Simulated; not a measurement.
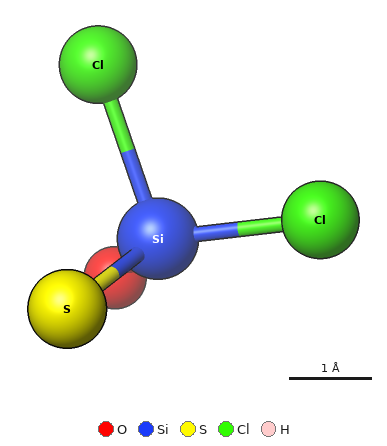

The input geometry (ball-and-stick view, seen at a tilt).

**SiHSCl₂O: single-point calculation**

The run: single-point calculation of SiHSCl₂O, multiplicity 2. Method and program: UKS rPW86-PBE-d4/6-31++G**.

Some settings of this run were made unusual or wrong on purpose. The geometry comes from this level: PBE0-D4/def2-TZVP.

## Input
```yaml
crystal:
  periodic: [false, false, false]
  atoms:
    - {symbol: O, position_ang: [-0.718442, 0.458955, 0.836682]}
    - {symbol: Si, position_ang: [-0.167747, 0.031964, -0.181698]}
    - {symbol: S, position_ang: [1.308870, -1.462589, 0.530400]}
    - {symbol: Cl, position_ang: [-0.847763, -0.683466, -2.055969]}
    - {symbol: Cl, position_ang: [1.189765, 1.726474, -0.811446]}
    - {symbol: H, position_ang: [-0.718442, 0.508955, 0.886682]}
basis:
  gaussian: {orbitals: "6-31++G**"}
magnetization: {spin_polarized: true, initial_magnetization: 1}
hamiltonian: {xc: {name: rPW86-PBE}, dispersion: d4}
accuracy: high
output: {forces: true}
```

Run on 4 threads of Arm Neoverse V2, 23 GiB of memory available, shared host.

Launch command:
```bash
dft run in.yaml --threads 4 --pin off --events-out ev --progress --plain --max-ram 10444MiB
```

## What the program printed
```
Functional definition: rPW86-PBE
  name "rPW86-PBE"
  cite "Murray, Lee & Langreth, J. Chem. Theory Comput. 5, 2754 (2009) doi:10.1021/ct900365q"
  cite "Perdew, Burke & Ernzerhof, Phys. Rev. Lett. 77, 3865 (1996) doi:10.1103/PhysRevLett.77.3865"
  parent pbe
  exchange = rpw86_x
  correlation = pbe_c
2183 factors; integrals over basis functions are off by at most 3.5e-9 eV
mean field evaluation 1: about -44700.4638 eV, gradient 1.4e2 eV
mean field evaluation 2: about -44460.7846 eV, gradient 2.1e2 eV
mean field evaluation 4: about -44716.8322 eV, gradient 5.2e1 eV
mean field evaluation 8: about -44738.7973 eV, gradient 3.8e0 eV
mean field evaluation 16: about -44738.5776 eV, gradient 7.7e-2 eV
mean field evaluation 32: about -44738.5788 eV, gradient 2.8e-4 eV
mean field evaluation 64: about -44738.4419 eV, gradient 2.8e0 eV
mean field -44738.57884273 eV, -1644.1124475725 hartree, gradient 4.5e-8 eV, S^2 0.752591; 5 other end points of the search recorded, 0 dependent functions left out
the calculation of the forces begins
reference -44738.57885768 eV, -1644.1124481217 hartree; 37, 36 occupied and 80, 81 virtual orbitals, 2183 factors
Total energy: -44740.15549954 eV, -1644.1703886416 hartree
Atom 0 at    -0.718442     0.458955     0.836682 Å, force   -11.363749 -14761.399873 -14750.134109 eV/Å
Atom 1 at    -0.167747     0.031964    -0.181698 Å, force    20.752308   -13.372578   -32.243613 eV/Å
Atom 2 at     1.308870    -1.462589     0.530400 Å, force    -0.831582     0.315525    -0.432572 eV/Å
Atom 3 at    -0.847763    -0.683466    -2.055969 Å, force    -0.436721     0.380061     1.238415 eV/Å
Atom 4 at     1.189765     1.726474    -0.811446 Å, force    -1.225699    -0.989849     0.447086 eV/Å
Atom 5 at    -0.718442     0.508955     0.886682 Å, force    -6.894557 14775.066714 14781.124793 eV/Å
Dipole moment:    -0.528148    -0.101872     0.233777 e Å
```

## Outcome

```tsv
quantity	value
outcome	converged
total energy	−44740.1555 eV
mean-field energy	−44738.5789 eV
dispersion energy	−1.5766 eV
⟨S²⟩	0.753
SCF solution under orbital rotations	stable
largest force (length of the vector)	20899.385 eV/Å
dipole moment	2.82 D
wall time	41 s (CPU time 2.7 min)
peak memory	0.76 GiB
```

This input holds a deliberate fault: two atoms are placed far too close. The run converged all the same; its numbers are those of the faulty input and shouldn't be used.
